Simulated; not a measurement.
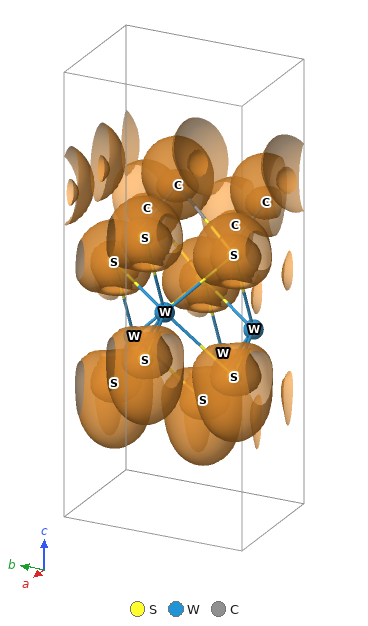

The picture shows: WCS₂ (slab). Isosurface of the ELF at 0.75 (orange), seen at an oblique angle. Core shells and regions of very low density are left out. Sticks mark near contacts.

Not relaxed (largest force 0.9 eV/Å); PAW files of the earlier set (soft_1); spin-polarised.

Computed with an electronic-structure code, DFT PBE+D3(BJ), scalar-relativistic, plane waves, PAW.

Core electrons are frozen (PAW), and the valence fields are smoothed inside the atomic spheres.

```cif
data_structure
_symmetry_space_group_name_H-M 'P 1'
_symmetry_Int_Tables_number 1
_cell_length_a 3.1595
_cell_length_b 3.1595
_cell_length_c 20.1521
_cell_angle_alpha 90.000
_cell_angle_beta 90.000
_cell_angle_gamma 120.000
_cell_volume 174.22
loop_
_atom_site_label
_atom_site_type_symbol
_atom_site_fract_x
_atom_site_fract_y
_atom_site_fract_z
_atom_site_occupancy
S1 S 0.33333 0.66667 0.19849 1
W1 W 0.66667 0.33333 0.27670 1
S2 S 0.33333 0.66667 0.35491 1
C1 C 0.88889 0.11111 0.45266 1
```

Question: Identify the bonds, lone pairs and shells in this picture.

Answer: The ELF exceeds this value in one region wrapped around C (its valence shell) and two regions wrapped around S (the valence shell of each), counted in one cell of 4 atoms. Counts are for one cell; the picture repeats the cell along the surface. Profiles from the grid: W–S (2.41 Å): the ELF peaks at about 0.85 in the valence shell of S, 0.8 Å from its nucleus, and is about 0.50 at the midpoint. C–S (2.54 Å): the ELF peaks at about 0.90 in the valence shell of S, 0.8 Å from its nucleus, and drops to about 0.35 between the two atoms.

The PBE+D3(BJ) single point behind this (4 atoms in its input) took 81 s (wall time) on one thread of AMD EPYC 7R43 (Zen 3), with a peak memory of 0.52 GiB. Launch command: `dft run input.yaml --threads 1 --pin off --max-ram 3072MiB --backend cpu --events-out ev --progress --plain --runs-dir out`. The host was shared, so the time is rough. The program was a development build.
